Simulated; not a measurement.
**LiVO2: magnetic order and moments**

This session on LiVO2 sets out to find which magnetic order is lowest.

Program: an electronic-structure code. Level of theory: DFT PBE, scalar-relativistic, plane waves, PAW for the base; runs at other levels say so in their headings and inputs. These are calculated values, not measurements.

1 further run of the same task is left out (it didn't finish). Runs told in other sessions of the task aren't counted.

## 1. The starting structure

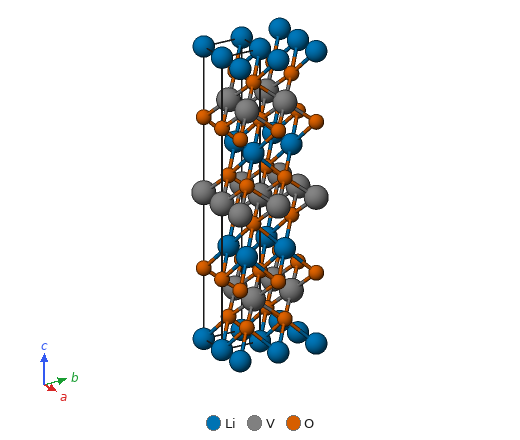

Start, viewed slightly off an axis; lithium blue, vanadium grey, oxygen orange. 2×2×1 cells are drawn. Atoms on the faces are drawn again on the opposite ones. The cell drawn here is the conventional one.

Structure file:

```cif
data_structure
_symmetry_space_group_name_H-M 'R-3m:H'
_symmetry_Int_Tables_number 166
_cell_length_a 2.8373
_cell_length_b 2.8373
_cell_length_c 14.7734
_cell_angle_alpha 90.000
_cell_angle_beta 90.000
_cell_angle_gamma 120.000
_cell_volume 103.00
loop_
_atom_site_label
_atom_site_type_symbol
_atom_site_symmetry_multiplicity
_atom_site_Wyckoff_symbol
_atom_site_fract_x
_atom_site_fract_y
_atom_site_fract_z
_atom_site_occupancy
Li1 Li 3 a 0.00000 0.00000 0.00000 1
V1 V 3 b 0.66667 0.33333 0.83333 1
O1 O 6 c 0.33333 0.66667 0.90847 1
```

Source of the structure: the Crystallography Open Database. It is taken as it stands there.

## 2. The base run, which the others are set against

input.yaml reads:

```yaml
crystal:
  lattice:
    - [1.4186513254, 0.8190587246, 4.92447]
    - [-1.4186513254, 0.8190587246, 4.92447]
    - [0.0, -1.6381174492, 4.92447]
  atoms:
    - { symbol: Li, position: [0.0, 0.0, 0.0] }
    - { symbol: V, position: [0.5, 0.5, 0.5], spin: 1.27 }
    - { symbol: O, position: [0.2418, 0.2418, 0.2418] }
    - { symbol: O, position: [0.7582, 0.7582, 0.7582] }
basis:
  ecutwfc: 420
kpoints:
  mp_grid: { grid: [18, 18, 18] }
hamiltonian:
  xc: pbe
scf:
  occupations: { method: gaussian, width: 0.1 }
output:
  forces: true
  stress: true
  eigenvalues: true
  populations: true
magnetization:
  spin_polarized: true
```

It was run beforehand and gave: -1063.9464 eV/atom at zero smearing, pressure 10.44 GPa, largest force 1.415 eV/Å, no gap on the mesh, site moments V +1.05 μB, in 13 SCF cycles and 57 s.

## 3. Relaxing from the start: no spin polarisation

Edit input.yaml of step 2 so:

```diff
@@ -7,3 +7,3 @@
     - { symbol: Li, position: [0.0, 0.0, 0.0] }
-    - { symbol: V, position: [0.5, 0.5, 0.5], spin: 1.27 }
+    - { symbol: V, position: [0.5, 0.5, 0.5] }
     - { symbol: O, position: [0.2418, 0.2418, 0.2418] }
@@ -18,2 +18,3 @@
   occupations: { method: gaussian, width: 0.1 }
+  lower_state_search: "off"
 output:
@@ -22,4 +23,6 @@
   eigenvalues: true
-  populations: true
-magnetization:
-  spin_polarized: true
+relax:
+  adjacent_minimum: "off"
+  f_tol: 0.01
+  max_steps: 60
+  cell: { stress_tol: 0.05 }
```

On the command line:

```
dft run input.yaml --threads 1 --pin off --max-ram 2560MiB --backend cpu --events-out ev --progress --plain --runs-dir out
```

The log of the run:

```text
Warning: RAYON_NUM_THREADS=1 ignored (pool sized by the plan → 1); use --threads N
basis.fft_grid_basis auto: the FFT boxes are laid along the combinations [[1, 0, -1], [0, 1, -1], [0, 0, 1]] of the cell's own vectors, 2.837, 2.837 and 5.190 Å long. The dense box has 20×20×36 points. Along the cell's own vectors, as sized, it would have 36×36×36, 3.24 times as many. Of the 12 symmetry operations that the crystal satisfies within crystal.symmetry.tolerance (time reversal apart; of a slab, those that keep its plane) the dense box along the cell's own vectors carries 12, and the one as laid loses 8 of those. basis.fft_grid_basis: typed keeps the cell's own vectors: state it where this run's energies or levels are differenced outside the engine with another run's, or held beside a run that keeps those vectors.
Engine: dft, x86_64-unknown-linux-gnu
Pseudopotentials: kind: paw
Pseudopotential: Li, paw, valence charge 3, recommended cutoff 420 eV (normal), Li.paw
Pseudopotential: V, paw, valence charge 13, recommended cutoff 420 eV (normal), V.paw
Pseudopotential: O, paw, valence charge 6, recommended cutoff 420 eV (normal), O.paw
Functional definition: PBE
  parameter kappa = 0.804
  parameter beta = 0.06672455060314922
  exchange = pbe_x(kappa = kappa, mu = beta*pi^2/3)
  correlation = pbe_c(beta = beta)
Crystal: 4 atoms, lattice volume = 34.332 Å³
Basis set: ecut = 420 eV, 671 PW (Γ), FFT grids on a1−a3, a2−a3, a3, exchange–correlation on 40×40×72 points (8 copies of the dense FFT grid, shifted against one another)
Bands: 18, of which v1, the nominal top of the filled ones, is band 14 counted from 1 (13 counted from 0)
Symmetry: 12 space group operations
Space group: R-3m (ITA 166), of the structure as read, at distance tolerance 3.3e-5 Å
k-points: 580 of 5832
Non-local potential: Li, projectors of the file, l = 0: 3, l = 1: 2, l = 2: 1
Non-local potential: V, projectors of the file, l = 0: 3, l = 1: 2, l = 2: 3, l = 3: 1
Non-local potential: O, projectors of the file, l = 0: 2, l = 1: 2, l = 2: 1
PAW form: soft (Blöchl's): semilocal exchange-correlation on the pseudo side does not see the compensation charge
PAW one-centre angular grid: Li, 110 points (default); XC on 64 Gauss nodes
PAW one-centre angular grid: V, 590 points (default); XC on 64 Gauss nodes
PAW one-centre angular grid: O, 110 points (default); XC on 64 Gauss nodes
Initial density: superposition of atomic densities (neutral atoms: chi_scale 0, normalization atom), corrected by the library's trained network
Initial wavefunctions: pseudopotential atomic-orbital guess
Functional: x = pbe(κ = 0.804, μ = 0.2195149727645171), c = pbe(β = 0.06672455060314922)
SCF iter   1: F=—  HF=-4255.776247 eV  |F-HF|=—  |Δ(HF+E_count)|=         —  Δρ=3.03e-3  dr2=1.87e-3  ethr=1.77e-3  ⟨swp⟩=4.0  Hψ=40722  notcnv=0
preconditioner: auto → Kerker (q_TF=auto, 2.637 Å⁻¹)  [metal: Δε(μ)=0.002 eV  Ē_g=10.247 eV  σ=0.100 eV  W_gap=0.01  n_scr=10 (ndim 8)  ℏωp=26.9 eV  f_vac=0.000  D(μ)=2.24/eV (n_scr^D=28)]
SCF iter   2: F=—  HF=-4255.776880 eV  |F-HF|=—  |Δ(HF+E_count)|=   6.33e-4  Δρ=1.62e-3  dr2=7.98e-4  ethr=6.69e-6  ⟨swp⟩=2.1  Hψ=18156  notcnv=0
SCF iter   3: F=—  HF=-4255.777055 eV  |F-HF|=—  |Δ(HF+E_count)|=   1.75e-4  Δρ=3.09e-4  dr2=1.07e-4  ethr=2.85e-6  ⟨swp⟩=2.0  Hψ=12658  notcnv=0
SCF iter   4: F=—  HF=-4255.777039 eV  |F-HF|=—  |Δ(HF+E_count)|=   1.62e-5  Δρ=1.61e-4  dr2=1.83e-5  ethr=3.84e-7  ⟨swp⟩=2.0  Hψ=14454  notcnv=0
SCF iter   5: F=—  HF=-4255.776973 eV  |F-HF|=—  |Δ(HF+E_count)|=   6.62e-5  Δρ=5.23e-5  dr2=1.91e-6  ethr=6.54e-8  ⟨swp⟩=2.0  Hψ=13768  notcnv=0
SCF iter   6: F=-4255.776972 eV  HF=-4255.776972 eV  |F-HF|=6.54e-9  |Δ(HF+E_count)|=   3.12e-7  Δρ=1.28e-5  dr2=4.48e-8  ethr=3.57e-10  ⟨swp⟩=3.1  Hψ=38313  notcnv=0
SCF 1 converged in 6 iterations: F = -4255.776972 eV  dr2 = 4.48e-8
relax step   1: F+E_penalty+E_count = -4255.77697234 eV  Δ(F+E_penalty+E_count) = +0.000e0 eV  max|allowed force component| = 1.470e0 eV/Å  Δτ_max = 0.0000 Å  P = +6.225 GPa  Ω = 34.332 Å³  (6 SCF iters, dr2 threshold 1.00e-7 eV, accepted)
Crystal: 4 atoms, lattice volume = 34.277 Å³
Basis set: ecut = 420 eV, 677 PW (Γ), FFT grids on a1−a3, a2−a3, a3, exchange–correlation on 40×40×72 points (8 copies of the dense FFT grid, shifted against one another)
Initial density: handed on by an earlier stage of this run
Initial wavefunctions: those handed on with the density
iter 1 solved again at ethr=4.95e-5 eV; its pass at ethr=3.10e-3 eV (dr2=1.39e-2 eV) is discarded
SCF iter   1: F=—  HF=-4255.880824 eV  |F-HF|=—  |Δ(HF+E_count)|=         —  Δρ=8.78e-3  dr2=1.39e-2  ethr=4.95e-5  ⟨swp⟩=1.0  Hψ=62138  notcnv=0
preconditioner: auto → Kerker (q_TF=auto, 2.638 Å⁻¹)  [metal: Δε(μ)=0.002 eV  Ē_g=10.050 eV  σ=0.100 eV  W_gap=0.01  n_scr=10 (ndim 8)  ℏωp=26.9 eV  f_vac=0.000  D(μ)=2.29/eV (n_scr^D=28)]
SCF iter   2: F=—  HF=-4255.876826 eV  |F-HF|=—  |Δ(HF+E_count)|=   4.00e-3  Δρ=3.33e-3  dr2=2.30e-3  ethr=4.95e-5  ⟨swp⟩=2.0  Hψ=16467  notcnv=0
SCF iter   3: F=—  HF=-4255.876471 eV  |F-HF|=—  |Δ(HF+E_count)|=   3.55e-4  Δρ=1.02e-3  dr2=2.29e-4  ethr=8.23e-6  ⟨swp⟩=2.4  Hψ=15286  notcnv=0
SCF iter   4: F=—  HF=-4255.876452 eV  |F-HF|=—  |Δ(HF+E_count)|=   1.97e-5  Δρ=1.65e-4  dr2=1.06e-5  ethr=8.18e-7  ⟨swp⟩=2.2  Hψ=16545  notcnv=0
SCF iter   5: F=—  HF=-4255.876452 eV  |F-HF|=—  |Δ(HF+E_count)|=   6.59e-7  Δρ=4.66e-5  dr2=1.02e-6  ethr=3.78e-8  ⟨swp⟩=2.0  Hψ=14566  notcnv=0
SCF iter   6: F=-4255.876452 eV  HF=-4255.876452 eV  |F-HF|=5.32e-8  |Δ(HF+E_count)|=   1.12e-7  Δρ=1.03e-5  dr2=9.91e-8  ethr=1.43e-9  ⟨swp⟩=5.1  Hψ=42386  notcnv=0
SCF 2 converged in 6 iterations: F = -4255.876452 eV  dr2 = 9.91e-8
relax step   2: F+E_penalty+E_count = -4255.87645234 eV  Δ(F+E_penalty+E_count) = -9.948e-2 eV  max|allowed force component| = 5.039e-1 eV/Å  Δτ_max = 0.0407 Å  P = +1.696 GPa  Ω = 34.277 Å³  energy of the carried Pulay correction = +2.484e-4 eV  (6 SCF iters, dr2 threshold 4.00e-7 eV, accepted)
Crystal: 4 atoms, lattice volume = 34.045 Å³
Basis set: ecut = 420 eV, 665 PW (Γ), FFT grids on a1−a3, a2−a3, a3, exchange–correlation on 40×40×72 points (8 copies of the dense FFT grid, shifted against one another)
iter 1 solved again at ethr=6.44e-6 eV; its pass at ethr=3.10e-3 eV (dr2=1.80e-3 eV) is discarded
SCF iter   1: F=—  HF=-4255.890671 eV  |F-HF|=—  |Δ(HF+E_count)|=         —  Δρ=3.48e-3  dr2=1.85e-3  ethr=6.44e-6  ⟨swp⟩=2.0  Hψ=47226  notcnv=0
preconditioner: auto → Kerker (q_TF=auto, 2.641 Å⁻¹)  [metal: Δε(μ)=0.001 eV  Ē_g=9.940 eV  σ=0.100 eV  W_gap=0.00  n_scr=10 (ndim 8)  ℏωp=27.0 eV  f_vac=0.000  D(μ)=2.29/eV (n_scr^D=28)]
SCF iter   2: F=—  HF=-4255.890230 eV  |F-HF|=—  |Δ(HF+E_count)|=   4.41e-4  Δρ=1.44e-3  dr2=2.94e-4  ethr=6.44e-6  ⟨swp⟩=2.0  Hψ=13970  notcnv=0
SCF iter   3: F=—  HF=-4255.890201 eV  |F-HF|=—  |Δ(HF+E_count)|=   2.90e-5  Δρ=4.36e-4  dr2=6.17e-5  ethr=1.05e-6  ⟨swp⟩=2.0  Hψ=13966  notcnv=0
SCF iter   4: F=—  HF=-4255.890200 eV  |F-HF|=—  |Δ(HF+E_count)|=   1.80e-6  Δρ=8.21e-5  dr2=7.74e-6  ethr=2.20e-7  ⟨swp⟩=2.2  Hψ=13766  notcnv=0
SCF iter   5: F=—  HF=-4255.890198 eV  |F-HF|=—  |Δ(HF+E_count)|=   1.56e-6  Δρ=3.53e-5  dr2=1.00e-6  ethr=2.76e-8  ⟨swp⟩=2.5  Hψ=13938  notcnv=0
SCF iter   6: F=-4255.890198 eV  HF=-4255.890198 eV  |F-HF|=1.59e-8  |Δ(HF+E_count)|=   1.33e-7  Δρ=1.16e-5  dr2=5.62e-8  ethr=1.43e-9  ⟨swp⟩=4.2  Hψ=34470  notcnv=0
SCF 3 converged in 6 iterations: F = -4255.890198 eV  dr2 = 5.62e-8
relax step   3: F+E_penalty+E_count = -4255.89019780 eV  Δ(F+E_penalty+E_count) = -1.375e-2 eV  max|allowed force component| = 1.588e-2 eV/Å  Δτ_max = 0.0286 Å  P = -0.043 GPa  Ω = 34.045 Å³  energy of the carried Pulay correction = +1.305e-3 eV  (6 SCF iters, dr2 threshold 4.00e-7 eV, accepted)
[... 12 lines left out ...]
relax step   4: F+E_penalty+E_count = -4255.89020587 eV  Δ(F+E_penalty+E_count) = -8.066e-6 eV  max|allowed force component| = 7.486e-4 eV/Å  Δτ_max = 0.0012 Å  P = -0.003 GPa  Ω = 34.058 Å³  energy of the carried Pulay correction = +1.248e-3 eV  (6 SCF iters, dr2 threshold 1.00e-7 eV, accepted)
[... 9 lines left out ...]
relax step   5: F+E_penalty+E_count = -4255.88954047 eV  Δ(F+E_penalty+E_count) = +6.654e-4 eV  max|allowed force component| = 8.813e-4 eV/Å  Δτ_max = 0.0000 Å  P = -0.034 GPa  Ω = 34.058 Å³  stress off target by 1.24e-1 GPa  SCF on the basis re-selected at this cell (its energy is not comparable with the rows above)  (6 SCF iters)
[... 13 lines left out ...]
relax step   6: F+E_penalty+E_count = -4255.88957713 eV  Δ(F+E_penalty+E_count) = -3.665e-5 eV  max|allowed force component| = 1.276e-4 eV/Å  Δτ_max = 0.0001 Å  P = -0.002 GPa  Ω = 34.054 Å³  energy of the carried Pulay correction = +1.768e-5 eV  (6 SCF iters, dr2 threshold 3.83e-8 eV, accepted)
iter 1 solved again at ethr=3.79e-8 eV; its pass at ethr=3.10e-3 eV (dr2=1.06e-5 eV) is discarded
SCF iter   1: F=—  HF=-4255.889570 eV  |F-HF|=—  |Δ(HF+E_count)|=         —  Δρ=7.53e-6  dr2=2.73e-9  ethr=3.79e-8  ⟨swp⟩=3.0  Hψ=69867  notcnv=0
SCF iter   2: F=—  HF=-4255.889556 eV  |F-HF|=—  |Δ(HF+E_count)|=   1.38e-5  Δρ=3.78e-6  dr2=7.06e-10  ethr=9.73e-12  ⟨swp⟩=2.3  Hψ=19038  notcnv=0
SCF iter   3: F=—  HF=-4255.889556 eV  |F-HF|=—  |Δ(HF+E_count)|=   2.62e-9  Δρ=7.29e-7  dr2=7.70e-11  ethr=2.52e-12  ⟨swp⟩=2.0  Hψ=15325  notcnv=0
iter 4 did not close the SCF: its close was put off for the readings that it lacked (scf_convergence_deferred on its scf_iter line)
SCF iter   4: F=-4255.889556 eV  HF=-4255.889556 eV  |F-HF|=2.73e-12  |Δ(HF+E_count)|=  7.19e-11  Δρ=2.38e-7  dr2=2.15e-11  ethr=1.00e-12  ⟨swp⟩=1.0  Hψ=10440  notcnv=0
iter 5 did not close the SCF: its close was put off for the readings that it lacked (scf_convergence_deferred on its scf_iter line)
SCF iter   5: F=-4255.889556 eV  HF=-4255.889556 eV  |F-HF|=0.00e0  |Δ(HF+E_count)|=  6.37e-12  Δρ=1.04e-7  dr2=6.12e-12  ethr=1.00e-12  ⟨swp⟩=1.0  Hψ=10440  notcnv=0
iter 6 did not close the SCF: its close was put off for the readings that it lacked (scf_convergence_deferred on its scf_iter line)
SCF iter   6: F=-4255.889556 eV  HF=-4255.889556 eV  |F-HF|=9.09e-13  |Δ(HF+E_count)|=  9.09e-13  Δρ=2.94e-8  dr2=4.08e-13  ethr=1.00e-12  ⟨swp⟩=1.0  Hψ=10440  notcnv=0
iter 7 did not close the SCF: its close was put off for the readings that it lacked (scf_convergence_deferred on its scf_iter line)
SCF iter   7: F=-4255.889556 eV  HF=-4255.889556 eV  |F-HF|=9.09e-13  |Δ(HF+E_count)|=  9.09e-13  Δρ=1.40e-8  dr2=7.99e-14  ethr=1.00e-12  ⟨swp⟩=1.0  Hψ=10440  notcnv=0
SCF iter   8: F=-4255.889556 eV  HF=-4255.889556 eV  |F-HF|=9.09e-13  |Δ(HF+E_count)|=  9.09e-13  Δρ=3.06e-9  dr2=3.85e-15  ethr=1.00e-12  ⟨swp⟩=1.0  Hψ=23215  notcnv=0
SCF 7 converged in 8 iterations: F = -4255.889556 eV  dr2 = 3.85e-15
relax step   7: F+E_penalty+E_count = -4255.88955586 eV  Δ(F+E_penalty+E_count) = +2.127e-5 eV  max|allowed force component| = 1.266e-4 eV/Å  Δτ_max = 0.0000 Å  P = -0.002 GPa  Ω = 34.054 Å³  stress off target by 5.47e-3 GPa  SCF on the basis re-selected at this cell (its energy is not comparable with the rows above)  (8 SCF iters)
basis re-selected at this cell: Δ(F+E_penalty+E_count) = +2.127e-5 eV, ΔP = -0.000 GPa vs the last step (what re-selecting the basis moved, of the pressure what is left beyond the Pulay correction that the steps carried, after the strain that the cell walked since its last selection, with what the two solves' SCF thresholds leave and, on support functions, any second-order correction that the steps lacked; it is no measure of the basis error at this ecutwfc). This SCF's stress stands 5.47e-3 GPa from its target on what of the cell is left free (relax.cell.stress_tol is 5.00e-2 GPa) and its largest allowed force component is 1.27e-4 eV/Å (relax.f_tol is 1.00e-2 eV/Å): within both
SCF converged after 8 iterations
Free energy (F): -4255.889556 eV
Harris-Foulkes:  -4255.889556 eV  (|F-HF|=9.09e-13)
Internal energy: -4255.878092 eV  (E = F + TS)
E sigma→0 (E₀):  -4255.883824 eV
Entropy (-TS):   -0.011463 eV (-2.866 meV/atom)
Fermi energy:    12.140630 eV
--- Per-component energies (eV) ---
  E_band       = -263.338153
  E_kinetic    = 711.733929
  E_local      = -1998.905530  (includes V_loc(G=0)·N_el)
  E_nonlocal   = 16.011306
  E_hartree    = 828.987324
  E_xc         = -290.407475
  E_vxc        = -369.819116  (∫ρ·V_xc dr)
  E_paw        = -1449.146156  (= ΣΔE_a)
  E_vpaw       = -280.338564  (= ΣTr[D̂ρ^β])
  E_aug_tail   = 0.005178  (compensation charges beyond the density's cutoff)
  E_ewald      = -2074.156668
  E_smearing   = -0.011463  (= −TS)
  E_closure    = 0.000000  (closes the sum)
  Σ components = -4255.889556   (vs F -4255.889556, Δ=0.00e0)
--- Forces (eV/Å), atoms counted from 1 ---
  atom   1  Li     0.00000000     0.00000000     0.00000000
  atom   2  V      0.00000000     0.00000000    -0.00000000
  atom   3  O      0.00000000     0.00000000    -0.00012657
  atom   4  O     -0.00000000    -0.00000000     0.00012657
  max |Σ_I F_I| component: 2.10e-30 eV/Å
--- Stress (GPa, compression-positive) ---
       -0.005474       0.000000       0.000000
        0.000000      -0.005474      -0.000000
        0.000000      -0.000000       0.005078
  P = ⅓ Tr σ = -0.0020 GPa (-0.020 kbar)
--- Band table (eV; the first three rows and the last of 580) ---
  k-point 0: bands = ["-53.1873", "-33.5517", "-27.0261", "-26.8268", "-26.8268", "-8.5412", "-7.3290", "4.1933", "6.8390", "6.8390", "8.3380", "9.0394", "9.0394", "11.9438", "11.9438", "12.1591", "14.6995", "14.6995"]
  k-point 1: bands = ["-53.1850", "-33.5506", "-27.0224", "-26.8433", "-26.8303", "-8.5035", "-7.3272", "4.2468", "6.7083", "6.8523", "8.4049", "8.8450", "8.9714", "11.9426", "12.0121", "12.1865", "14.6305", "14.7017"]
  k-point 2: bands = ["-53.1783", "-33.5472", "-27.0117", "-26.8907", "-26.8402", "-8.3943", "-7.3220", "4.4014", "6.4160", "6.8863", "8.3259", "8.5018", "8.7985", "11.8850", "12.1891", "12.3017", "14.4987", "14.7117"]
  k-point 579: bands = ["-53.1873", "-33.5522", "-27.0255", "-26.8268", "-26.8268", "-8.3849", "-7.5383", "5.1753", "6.8152", "6.8782", "6.8782", "8.9704", "8.9704", "11.9605", "11.9605", "12.4232", "14.6949", "14.6949"]
--- Relaxed structure (5 steps of the walk, 5 accepted, 2 SCFs on fresh bases) ---
  F+E_penalty+E_count = -4255.88955586 eV   max|allowed force component| = 1.266e-4 eV/Å   (the final SCF, on the basis selected at the relaxed cell)
  cell:  # Å, volume = 34.0541 Å³
    - [1.4010120447974617, 0.8088746812017223, 5.008360339096668]
    - [-1.4010120447974617, 0.8088746812017223, 5.008360339096668]
    - [-4.047581112604928e-34, -1.6177493624034447, 5.008360339096668]
  atoms:
    - { symbol: Li, position: [-1.176513484541365e-19, -1.1765134845413647e-19, -1.1765134845413644e-19] }
    - { symbol: V, position: [0.5, 0.5, 0.5] }
    - { symbol: O, position: [0.24639970540710188, 0.24639970540710188, 0.24639970540710188] }
    - { symbol: O, position: [0.7536002945928982, 0.7536002945928982, 0.7536002945928982] }
```

Wall time 2 min (1 thread of Intel Xeon at 2.60GHz (Ice Lake), shared host); peak memory 0.75 GiB.

Relaxation path:

| step | energy from step 1 (eV/cell) | largest force component (eV/Å) | pressure (GPa) | volume (Å³) |
| --- | --- | --- | --- | --- |
| 1 | 0.0000 | 1.4695 | 6.22 | 34.33 |
| 2 | -0.0995 | 0.5039 | 1.70 | 34.28 |
| 3 | -0.1132 | 0.0159 | -0.04 | 34.05 |
| 4 | -0.1132 | 0.0007 | 0.00 | 34.06 |
| 5 | -0.1126 | 0.0009 | -0.03 | 34.06 |
| 6 | -0.1126 | 0.0001 | 0.00 | 34.05 |
| 7 | -0.1126 | 0.0001 | 0.00 | 34.05 |

Step 1 is the start. Steps 5, 7 each repeat the geometry before them on a plane-wave basis chosen anew, so the energy can jump there without any move.

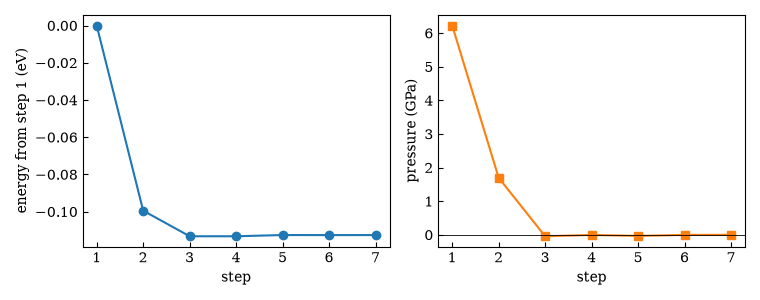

Energy and pressure along the relaxation.

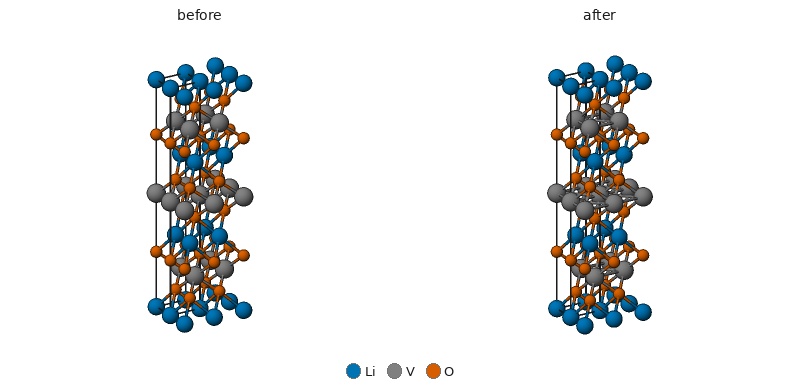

The structure before (left) and after (right) the relaxation, drawn at the same scale.

Lengths and angles in the start's conventional setting:

|  | before | after | change |
| --- | --- | --- | --- |
| a (Å) | 2.837 | 2.802 | -1.2 % |
| b (Å) | 2.837 | 2.802 | -1.2 % |
| c (Å) | 14.773 | 15.025 | +1.7 % |
| volume (Å³/atom) | 8.58 | 8.51 | -0.8 % |
| shortest distance (Å) | 1.979 | 2.013 | +1.7 % |
| space group (0.01 Å) | R-3m | R-3m | same |

Forces and stress were held to the start's 12 operations: a distortion of lower symmetry was not tested.

Read-out: -1063.9710 eV/atom at zero smearing, volume 8.51 Å³/atom and no gap on the mesh.

[end of part 1 of 4]
